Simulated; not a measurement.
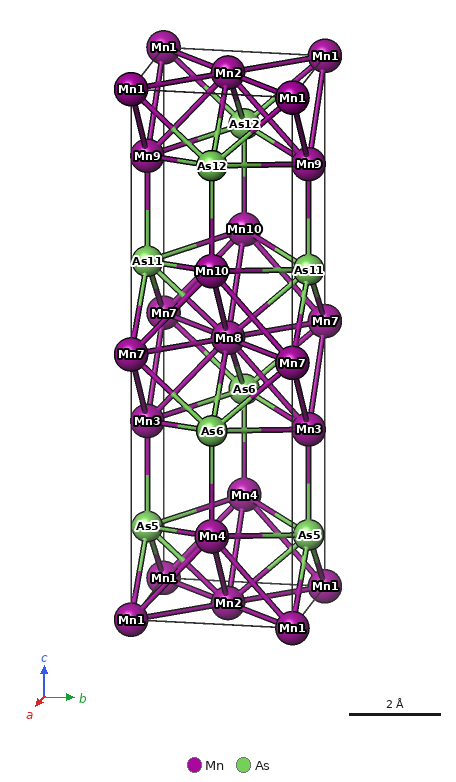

*The input geometry (ball-and-stick view of the cell of the calculation, seen slightly off an axis; atoms are numbered from 1 in the order of the input).*

## Geometry relaxation of Mn2As (part 1 of 3)

Mn2As (12 atoms in the cell), computed with DFT, PBE, plane waves, PAW, spin-polarised.

The structure derives from an entry of the Crystallography Open Database. Figures and captions count atoms from 1; the log counts them from 0 in places.

## The program's output
```
Warning: basis.ecutwfc = 300 eV is below the records' recommended 420 eV, and the density's cutoff is lower with it unless basis.ecutrho_ratio is high enough to keep the records' density cutoff: compare with a run at a higher cutoff
Warning: basis.ecutrho_ratio = 4 (ecutrho = 1200 eV) is below the records' recommended 1680 eV
Engine: dft, aarch64-unknown-linux-gnu
Pseudopotentials: kind: paw
Pseudopotential: Mn, paw, valence charge 15, recommended cutoff 420 eV (normal), Mn.paw
Pseudopotential: As, paw, valence charge 15, recommended cutoff 420 eV (normal), As.paw
Functional definition: PBE
  parameter kappa = 0.804
  parameter beta = 0.06672455060314922
  exchange = pbe_x(kappa = kappa, mu = beta*pi^2/3)
  correlation = pbe_c(beta = beta)
Crystal: 12 atoms, lattice volume = 159.525 Å³
Basis set: ecut = 300 eV, 1883 PW (Γ), exchange–correlation on 48×48×144 points (8 copies of the dense FFT grid, shifted against one another)
Bands: 121, of which v1, the nominal top of the filled ones, is band 90 counted from 1 (89 counted from 0)
Symmetry: 16 space group operations
Space group: P4/nmm (ITA 129), of the structure as read, at distance tolerance 5.4e-5 Å
Magnetic group: BNS 129.420 (UNI 1080), of the structure as read, at distance tolerance 5.4e-5 Å
k-points: 20 of 72
Non-local potential: Mn, projectors of the file, l = 0: 3, l = 1: 2, l = 2: 3, l = 3: 1
Non-local potential: As, projectors of the file, l = 0: 2, l = 1: 2, l = 2: 3, l = 3: 1
PAW form: soft (Blöchl's): semilocal exchange-correlation on the pseudo side does not see the compensation charge
PAW one-centre angular grid: Mn, 590 points (default); XC on 64 Gauss nodes
PAW one-centre angular grid: As, 590 points (default); XC on 64 Gauss nodes
Initial density: superposition of atomic densities (chi_scale 0.1, normalization cell, long waves kept (reshape's long-wave potential 0.05 eV rms))
Starting moments: Σ|m| = 21.2 μB on 8 of 12 sites
Starting magnetic order: antiferromagnet; a translation exchanges its spin sublattices: spin-degenerate at every k-point
Initial wavefunctions: pseudopotential atomic-orbital guess
Functional: x = pbe(κ = 0.804, μ = 0.2195149727645171), c = pbe(β = 0.06672455060314922)
WARN: the translation (0, 0, 0.5) carries every atom to within crystal.symmetry.tolerance of an atom of its element with the starting moment reversed, but both spin channels are solved: site 4 translated lies 8.05e-8 (fractional; 9.75e-7 Å) from site 10 (counted from 0 in this solve's list of atoms, which can differ from the deck's where the deck declares a space group, asks for a supercell or sets defects), and one channel is solved only where every such distance is under 5.68e-14 (fractional). A two-channel solve makes about twice the Hamiltonian applications of a one-channel solve. Where the deck types every atom, coordinates typed digit for digit as the partner's plus the translation, between 0 and 1 (0.2553 and 0.7553), lie under that distance; relaxed ones, or ones converted from Cartesian, may not. crystal.symmetry.spin_inversion_symmetry: false solves both channels without this notice (see the input reference for what else it changes)
SCF iter   1: F=—  HF=-50608.223588 eV  |F-HF|=—  |Δ(HF+E_count)|=         —  Δρ=3.33e-2 (↑3.33e-2 ↓3.33e-2)  dr2=1.53e1  dr2_m=4.78e-1  M=-0.000 μB ∫|m|=20.912 μB  β_m=0.30  ethr=3.10e-3  ⟨swp⟩=4.0  Hψ=14458  notcnv=0  defer=122
Mixer restart at iter 1: flushing history
preconditioner: auto → Kerker (q_TF=auto, 2.784 Å⁻¹)  [metal: Δε(μ)=0.030 eV  Ē_g=7.522 eV  σ=0.050 eV  W_gap=0.31  n_scr=66 (ndim 8)  ℏωp=25.6 eV  f_vac=0.000  D(μ)=9.12/eV (n_scr^D=92)]
spin=Collinear: Kerker preconditioning applied to the charge; magnetization (m = ρ↑ − ρ↓) channel mixes plain (no charge-response kernel on spin).
SCF iter   2: F=—  HF=-50612.103801 eV  |F-HF|=—  |Δ(HF+E_count)|=    3.88e0  Δρ=2.76e-2 (↑2.76e-2 ↓2.76e-2)  dr2=1.32e1  dr2_m=2.47e-1  M=-0.000 μB ∫|m|=20.902 μB  β_m=0.52  ethr=3.10e-3  ⟨swp⟩=2.0  Hψ=5880  notcnv=0  defer=938
SCF iter   3: F=—  HF=-50616.355892 eV  |F-HF|=—  |Δ(HF+E_count)|=    4.25e0  Δρ=1.66e-2 (↑1.66e-2 ↓1.66e-2)  dr2=2.12e0  dr2_m=5.36e-2  M=0.000 μB ∫|m|=20.636 μB  β_m=0.55  ethr=3.10e-3  ⟨swp⟩=2.8  Hψ=7750  notcnv=0  defer=942
SCF iter   4: F=—  HF=-50615.292932 eV  |F-HF|=—  |Δ(HF+E_count)|=    1.06e0  Δρ=7.74e-3 (↑7.74e-3 ↓7.74e-3)  dr2=5.16e-1  dr2_m=2.90e-2  M=-0.000 μB ∫|m|=20.610 μB  β_m=0.71  ethr=1.18e-3  ⟨swp⟩=2.5  Hψ=6676  notcnv=0  defer=920
SCF iter   5: F=—  HF=-50615.864866 eV  |F-HF|=—  |Δ(HF+E_count)|=   5.72e-1  Δρ=6.59e-3 (↑6.59e-3 ↓6.59e-3)  dr2=2.91e-1  dr2_m=1.13e-3  M=0.000 μB ∫|m|=20.550 μB  β_m=0.73  ethr=2.87e-4  ⟨swp⟩=2.0  Hψ=6338  notcnv=0  defer=920
SCF iter   6: F=—  HF=-50615.949868 eV  |F-HF|=—  |Δ(HF+E_count)|=         —  Δρ=5.35e-3 (↑5.35e-3 ↓5.35e-3)  dr2=4.39e-2  dr2_m=3.34e-2  M=-0.000 μB ∫|m|=20.443 μB  β_m=0.73  ethr=1.62e-4  ⟨swp⟩=2.0  Hψ=6010  notcnv=0  defer=920
SCF iter   7: F=—  HF=-50615.946115 eV  |F-HF|=—  |Δ(HF+E_count)|=   3.75e-3  Δρ=2.76e-3 (↑2.76e-3 ↓2.76e-3)  dr2=1.50e-2  dr2_m=7.40e-3  M=0.000 μB ∫|m|=20.485 μB  β_m=0.87  ethr=2.44e-5  ⟨swp⟩=2.2  Hψ=7633  notcnv=0  defer=908
SCF iter   8: F=—  HF=-50615.949818 eV  |F-HF|=—  |Δ(HF+E_count)|=   3.70e-3  Δρ=1.16e-3 (↑1.16e-3 ↓1.16e-3)  dr2=3.26e-3  dr2_m=8.74e-4  M=-0.000 μB ∫|m|=20.462 μB  β_m=0.79  ethr=8.36e-6  ⟨swp⟩=2.3  Hψ=7795  notcnv=0  defer=902
SCF iter   9: F=—  HF=-50615.948746 eV  |F-HF|=—  |Δ(HF+E_count)|=   1.07e-3  Δρ=7.49e-4 (↑7.49e-4 ↓7.49e-4)  dr2=4.00e-3  dr2_m=7.74e-5  M=0.000 μB ∫|m|=20.486 μB  β_m=0.86  ethr=1.81e-6  ⟨swp⟩=2.0  Hψ=8410  notcnv=0  defer=908
SCF iter  10: F=—  HF=-50615.949131 eV  |F-HF|=—  |Δ(HF+E_count)|=   3.86e-4  Δρ=1.99e-4 (↑1.99e-4 ↓1.99e-4)  dr2=3.56e-4  dr2_m=1.69e-6  M=-0.000 μB ∫|m|=20.481 μB  β_m=0.93  ethr=1.81e-6  ⟨swp⟩=2.0  Hψ=5717  notcnv=0  defer=908
SCF iter  11: F=—  HF=-50615.949145 eV  |F-HF|=—  |Δ(HF+E_count)|=   1.38e-5  Δρ=1.39e-4 (↑1.39e-4 ↓1.38e-4)  dr2=7.97e-5  dr2_m=5.85e-6  M=0.000 μB ∫|m|=20.484 μB  β_m=0.80  ethr=1.98e-7  ⟨swp⟩=2.0  Hψ=5709  notcnv=0  defer=908
SCF iter  12: F=—  HF=-50615.949093 eV  |F-HF|=—  |Δ(HF+E_count)|=   5.23e-5  Δρ=3.40e-5 (↑3.38e-5 ↓3.40e-5)  dr2=5.51e-6  dr2_m=2.26e-7  M=0.000 μB ∫|m|=20.481 μB  β_m=0.90  ethr=4.43e-8  ⟨swp⟩=2.7  Hψ=7580  notcnv=0  defer=908
SCF iter  13: F=—  HF=-50615.949095 eV  |F-HF|=—  |Δ(HF+E_count)|=   2.28e-6  Δρ=6.26e-6 (↑6.26e-6 ↓6.11e-6)  dr2=1.26e-7  dr2_m=2.13e-8  M=0.000 μB ∫|m|=20.480 μB  β_m=0.95  ethr=3.06e-9  ⟨swp⟩=2.0  Hψ=6152  notcnv=0  defer=908
SCF iter  14: F=—  HF=-50615.949095 eV  |F-HF|=—  |Δ(HF+E_count)|=   5.95e-8  Δρ=5.24e-6 (↑5.24e-6 ↓3.51e-6)  dr2=1.29e-7  dr2_m=3.71e-9  M=-0.000 μB ∫|m|=20.480 μB  β_m=0.75  ethr=6.99e-11  ⟨swp⟩=2.0  Hψ=7372  notcnv=0  defer=908
SCF iter  15: F=—  HF=-50615.949095 eV  |F-HF|=—  |Δ(HF+E_count)|=   8.64e-9  Δρ=1.63e-6 (↑1.63e-6 ↓1.50e-6)  dr2=1.42e-8  dr2_m=4.80e-10  M=0.000 μB ∫|m|=20.480 μB  β_m=0.71  ethr=6.99e-11  ⟨swp⟩=2.0  Hψ=5507  notcnv=0  defer=908
SCF iter  16: F=-50615.949095 eV  HF=-50615.949095 eV  |F-HF|=1.48e-8  |Δ(HF+E_count)|=   1.44e-9  Δρ=1.37e-6 (↑1.28e-6 ↓1.37e-6)  dr2=1.57e-8  dr2_m=8.83e-11  M=0.000 μB ∫|m|=20.480 μB  ethr=7.92e-12  ⟨swp⟩=7.0  Hψ=20852  notcnv=0
SCF 1 converged in 16 iterations: F = -50615.949095 eV  dr2 = 1.57e-8
  greatest PAW one-centre occupation: 1.003 electrons in one spin orbital (limit 2), on the Mn atom at site 8 (counted from 0), in its partial waves of l = 1
relax step   1: F+E_penalty+E_count = -50615.94909524 eV  Δ(F+E_penalty+E_count) = +0.000e0 eV  max|allowed force component| = 1.093e-1 eV/Å  Δτ_max = 0.0000 Å  P = +5.086 GPa  Ω = 159.525 Å³  fix = [volume]  reactions: volume +5.086 GPa  (16 SCF iters, dr2 threshold 1.00e-7 eV, accepted)
Initial density: handed on by an earlier stage of this run
Starting moments: Σ|m| = 21.2 μB on 8 of 12 sites; this step starts from the density that it was given
Initial wavefunctions: those handed on with the density
the translation (0, 0, 0.5) carries every atom to within crystal.symmetry.tolerance of an atom of its element with the starting moment reversed, but both spin channels are solved: site 4 translated lies 6.72e-8 (fractional; 8.15e-7 Å) from site 10 (counted from 0 in this solve's list of atoms, which can differ from the deck's where the deck declares a space group, asks for a supercell or sets defects), and one channel is solved only where every such distance is under 5.68e-14 (fractional). A two-channel solve makes about twice the Hamiltonian applications of a one-channel solve. Where the deck types every atom, coordinates typed digit for digit as the partner's plus the translation, between 0 and 1 (0.2553 and 0.7553), lie under that distance; relaxed ones, or ones converted from Cartesian, may not. crystal.symmetry.spin_inversion_symmetry: false solves both channels without this notice (see the input reference for what else it changes)
iter 1 solved again at ethr=2.48e-7 eV; its pass at ethr=3.10e-3 eV (dr2=4.46e-4 eV) is discarded
SCF iter   1: F=—  HF=-50615.951113 eV  |F-HF|=—  |Δ(HF+E_count)|=         —  Δρ=9.29e-4 (↑9.29e-4 ↓9.29e-4)  dr2=4.58e-4  dr2_m=1.10e-3  M=0.000 μB ∫|m|=20.500 μB  β_m=0.65  ethr=2.48e-7  ⟨swp⟩=2.0  Hψ=18483  notcnv=0
preconditioner: auto → Kerker (q_TF=auto, 2.082 Å⁻¹)  [metal: Δε(μ)=0.027 eV  Ē_g=7.519 eV  σ=0.050 eV  W_gap=0.29  n_scr=28 (ndim 8)  ℏωp=25.6 eV  f_vac=0.000  D(μ)=6.06/eV (n_scr^D=50)]
spin=Collinear: Kerker preconditioning applied to the charge; magnetization (m = ρ↑ − ρ↓) channel mixes plain (no charge-response kernel on spin).
SCF iter   2: F=—  HF=-50615.950893 eV  |F-HF|=—  |Δ(HF+E_count)|=   2.20e-4  Δρ=3.40e-4 (↑3.40e-4 ↓3.40e-4)  dr2=1.74e-4  dr2_m=1.19e-4  M=0.000 μB ∫|m|=20.500 μB  β_m=0.57  ethr=2.48e-7  ⟨swp⟩=2.0  Hψ=7942  notcnv=0
SCF iter   3: F=—  HF=-50615.950985 eV  |F-HF|=—  |Δ(HF+E_count)|=   9.22e-5  Δρ=2.81e-4 (↑2.81e-4 ↓2.81e-4)  dr2=3.53e-5  dr2_m=1.09e-4  M=0.000 μB ∫|m|=20.501 μB  β_m=0.78  ethr=9.67e-8  ⟨swp⟩=2.0  Hψ=7888  notcnv=0
SCF iter   4: F=—  HF=-50615.951041 eV  |F-HF|=—  |Δ(HF+E_count)|=   5.59e-5  Δρ=7.32e-5 (↑7.32e-5 ↓7.32e-5)  dr2=6.00e-5  dr2_m=1.74e-6  M=0.000 μB ∫|m|=20.500 μB  β_m=0.89  ethr=1.96e-8  ⟨swp⟩=2.0  Hψ=7310  notcnv=0
SCF iter   5: F=—  HF=-50615.951032 eV  |F-HF|=—  |Δ(HF+E_count)|=   9.04e-6  Δρ=3.72e-5 (↑3.72e-5 ↓3.72e-5)  dr2=5.28e-6  dr2_m=1.15e-7  M=0.000 μB ∫|m|=20.498 μB  β_m=0.87  ethr=1.96e-8  ⟨swp⟩=2.0  Hψ=8380  notcnv=0
SCF iter   6: F=—  HF=-50615.951039 eV  |F-HF|=—  |Δ(HF+E_count)|=   6.87e-6  Δρ=2.45e-5 (↑2.45e-5 ↓2.45e-5)  dr2=2.33e-6  dr2_m=2.52e-7  M=0.000 μB ∫|m|=20.497 μB  β_m=0.76  ethr=2.93e-9  ⟨swp⟩=2.0  Hψ=7884  notcnv=0
SCF iter   7: F=—  HF=-50615.951041 eV  |F-HF|=—  |Δ(HF+E_count)|=   1.85e-6  Δρ=1.01e-5 (↑1.01e-5 ↓1.01e-5)  dr2=8.10e-7  dr2_m=1.97e-9  M=0.000 μB ∫|m|=20.497 μB  β_m=0.82  ethr=1.29e-9  ⟨swp⟩=2.0  Hψ=8116  notcnv=0
SCF iter   8: F=—  HF=-50615.951042 eV  |F-HF|=—  |Δ(HF+E_count)|=   9.25e-7  Δρ=3.43e-6 (↑3.43e-6 ↓3.43e-6)  dr2=9.86e-8  dr2_m=8.15e-10  M=0.000 μB ∫|m|=20.498 μB  β_m=0.81  ethr=4.50e-10  ⟨swp⟩=2.1  Hψ=7774  notcnv=0
SCF iter   9: F=—  HF=-50615.951042 eV  |F-HF|=—  |Δ(HF+E_count)|=   9.41e-8  Δρ=1.22e-6 (↑1.22e-6 ↓1.21e-6)  dr2=9.78e-9  dr2_m=5.00e-10  M=0.000 μB ∫|m|=20.498 μB  β_m=0.85  ethr=5.48e-11  ⟨swp⟩=2.0  Hψ=6202  notcnv=0
SCF iter  10: F=-50615.951042 eV  HF=-50615.951042 eV  |F-HF|=8.01e-8  |Δ(HF+E_count)|=   1.97e-8  Δρ=3.02e-6 (↑3.02e-6 ↓3.01e-6)  dr2=8.48e-8  dr2_m=7.05e-10  M=0.000 μB ∫|m|=20.498 μB  ethr=5.43e-12  ⟨swp⟩=1.0  Hψ=12810  notcnv=0
SCF 2 converged in 10 iterations: F = -50615.951042 eV  dr2 = 8.48e-8
[... from here on the iterations of each SCF are left out, up to the last one ...]
```

Cost: the run behind this (12 atoms in its input) took 7.9 min of wall time on one thread of Arm Neoverse N1, with a peak memory of 0.78 GiB. Command: `dft run input.yaml --threads 1 --pin off --max-ram 2560MiB --backend cpu --events-out ev --progress --plain --runs-dir out`. The host was shared, and the program was a development build.
